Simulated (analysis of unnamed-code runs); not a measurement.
# V_H in MgH₂: formation energy and charge states

An H vacancy (V_H) in MgH₂ (P4₂/mnm), in a supercell of 72 atoms. The total energies were computed with PBEsol in Quantum ESPRESSO. Zero on the horizontal axis is the valence edge.

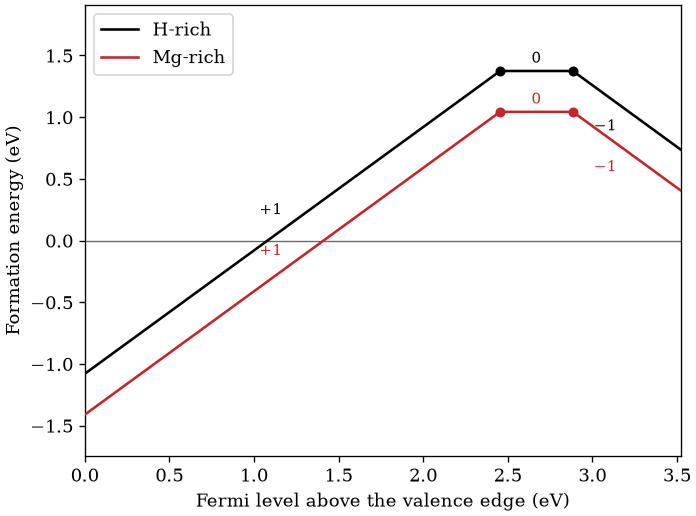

From the valence edge to the conduction edge the lowest charge state goes +1 → 0 → −1. The transition levels are ε(+1/0) = 2.45 eV and ε(0/−1) = 2.88 eV, counted from the valence edge. Going from H-rich to Mg-rich conditions lowers all formation energies by 0.33 eV and leaves the transition levels where they are. Under H-rich and Mg-rich conditions the energy falls below zero for some positions of the Fermi level, where the crystal would take up the defect by itself. Each limit is set by that element alone; where another compound of these elements is stable, the true range is narrower. Charge states from +1 to −1 were run. Charged states carry corrections for the periodic images and the potential's zero, of up to 0.18 eV. PBEsol gives a gap of 3.52 eV, probably less than the measured one, and it can misplace deep levels by an eV or more.

Wall times in the study that this comes from, which may hold more runs than are used here (Mg24H47, 71 atoms), on shared hosts:

| program | run | level | charge | k-mesh | cutoff | hardware | wall time |
| --- | --- | --- | --- | --- | --- | --- | --- |
| unnamed code | relaxation of atoms | PBEsol | -1 | 1×1×1 | 420 eV | 2 threads of Arm Neoverse V2 | 38 s |
| unnamed code | relaxation of atoms | PBEsol, spin-polarised | 0 | 1×1×1 | 420 eV | 2 threads of Arm Neoverse V2 | 60 s |
| unnamed code | relaxation of atoms | PBEsol | +1 | 1×1×1 | 420 eV | 2 threads of Arm Neoverse V2 | 31 s |
